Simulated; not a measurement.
## Single-point calculation of C$_{2}$H$_{5}$FO

- system: C$_{2}$H$_{5}$FO, SMILES F.CC=O
- method: RKS B97M-V/def2-TZVPPD

The geometry is a complex of two molecules. The geometry comes from this level: PBE0-D4/def2-TZVP.

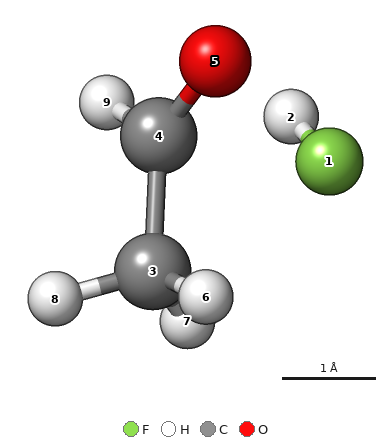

Fig. 1: The input geometry (ball-and-stick view, seen at a tilt; atoms are numbered from 1 in the order of the input).

### Input file
```yaml
crystal:
  periodic: [false, false, false]
  atoms:
    - {symbol: F, position_ang: [0.896568, -0.843277, -2.259825]}
    - {symbol: H, position_ang: [0.916429, -0.075307, -1.706575]}
    - {symbol: C, position_ang: [-0.554023, -0.436590, 0.663949]}
    - {symbol: C, position_ang: [0.134870, 0.855133, 0.411867]}
    - {symbol: O, position_ang: [0.791024, 1.114370, -0.569724]}
    - {symbol: H, position_ang: [-0.396758, -1.142920, -0.149631]}
    - {symbol: H, position_ang: [-1.623000, -0.245700, 0.803882]}
    - {symbol: H, position_ang: [-0.190902, -0.853175, 1.609040]}
    - {symbol: H, position_ang: [0.025793, 1.627667, 1.197017]}
basis:
  gaussian: {orbitals: "def2-TZVPPD.json"}
hamiltonian: {xc: {name: B97M-V}}
```

Machine: 4 threads of Intel Xeon, 31 GiB of memory available, shared host.

Launched with:
```bash
dft run in.yaml --threads 4 --pin off --events-out ev --progress --plain --max-ram 9574MiB
```

### Log
```
Functional definition: B97M-V
  name "B97M-V"
  cite "Mardirossian & Head-Gordon, J. Chem. Phys. 142, 074111 (2015) doi:10.1063/1.4907719"
  cite "Becke, J. Chem. Phys. 107, 8554 (1997) doi:10.1063/1.475007"
  cite "Vydrov & Van Voorhis, J. Chem. Phys. 133, 244103 (2010) doi:10.1063/1.3521275"
  # Of w^i u^j: cxij and so on, Table III.
  parameter cx00 = 1.000
  parameter cx01 = 1.308
  parameter cx02 = 1.901
  parameter cx10 = 0.416
  parameter cx11 = 3.070
  parameter css00 = 1.000
  parameter css02 = -1.855
  parameter css10 = -5.668
  parameter css32 = -20.497
  parameter css42 = -20.364
  parameter cos00 = 1.000
  parameter cos01 = 1.573
  parameter cos03 = -6.298
  parameter cos10 = 2.535
  parameter cos32 = -6.427
  parameter b = 6.0
  parameter c = 0.01
  gx(w, u) = cx00 + cx01*u + cx02*u^2 + (cx10 + cx11*u)*w
  gss(w, u) = css00 + css02*u^2 + css10*w + (css32*w^3 + css42*w^4)*u^2
  gos(w, u) = cos00 + cos01*u + cos03*u^3 + cos10*w + cos32*w^3*u^2
  exchange = spin_sum(e_x_unif_s*gx(b97_w, b97_u_x))
  correlation = spin_sum(e_c_pw_mod_same_spin*gss(b97_w, b97_u_same))
      + integral(e_c_pw_mod_opposite_spin*gos(b97_w_opposite, b97_u_opposite)) + vv10(b, c)
1024 factors; their error is unknown
mean field evaluation 1: about -6913.7757 eV, gradient 6.2e1 eV
mean field evaluation 2: about -6905.6183 eV, gradient 9.0e1 eV
mean field evaluation 4: about -6920.9203 eV, gradient 5.9e0 eV
mean field evaluation 8: about -6920.9865 eV, gradient 2.7e-1 eV
mean field evaluation 16: about -6920.9574 eV, gradient 2.7e-4 eV
mean field -6920.95744313 eV, -254.3404948417 hartree, gradient 3.8e-5 eV, S^2 0.000000; 0 other end points of the search recorded, 0 dependent functions left out
reference -6920.95751927 eV, -254.3404976397 hartree; 17, 17 occupied and 222, 222 virtual orbitals, 1024 factors
Total energy: -6920.95751927 eV, -254.3404976397 hartree
```

### Key numbers

```json
{"quantity": "outcome", "value": "converged"}
{"quantity": "total energy", "value": "−6920.9575 eV"}
{"quantity": "SCF solution under orbital rotations", "value": "stable"}
{"quantity": "wall time", "value": "3 s (CPU time 11 s)"}
{"quantity": "peak memory", "value": "0.46 GiB"}
```
